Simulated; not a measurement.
# BaTe: the cost of one run

Method: DFT r2SCAN, scalar-relativistic, plane waves, PAW.

## (1) The starting structure

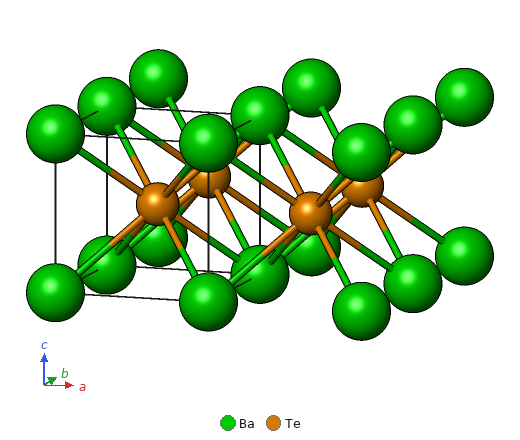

Start, viewed slightly off an axis; barium green, tellurium orange. 2×2×1 cells are drawn. Atoms on the faces are drawn again on the opposite ones.

As a file:

```
CELL_PARAMETERS angstrom
4.26247 0.00000 0.00000
0.00000 4.26247 0.00000
0.00000 0.00000 4.26247
ATOMIC_POSITIONS crystal
Ba 0.00000 0.00000 0.00000
Te 0.50000 0.50000 0.50000
```

Source of the structure: the Materials Project (structure only).

## (2) Quick check of gap, pressure and forces

input.yaml

```yaml
crystal:
  lattice:
    - [4.262466, 0.0, 0.0]
    - [0.0, 4.262466, 0.0]
    - [0.0, 0.0, 4.262466]
  atoms:
    - { symbol: Ba, position: [0.0, 0.0, 0.0] }
    - { symbol: Te, position: [0.5, 0.5, 0.5] }
basis:
  ecutwfc: 500
kpoints:
  mp_grid: { grid: [4, 4, 4] }
hamiltonian:
  xc: r2scan
scf:
  occupations: { method: gaussian, width: 0.1 }
output:
  forces: true
  stress: true
  eigenvalues: true
```

The run is started by

```console
dft run input.yaml --threads 1 --pin off --max-ram 1228MiB --backend cpu --events-out ev --progress --plain --runs-dir out
```

What time and memory should one allow on 1 thread of an x86-64 CPU, shared host?

About 5.3 s, with a peak of 0.57 GiB.
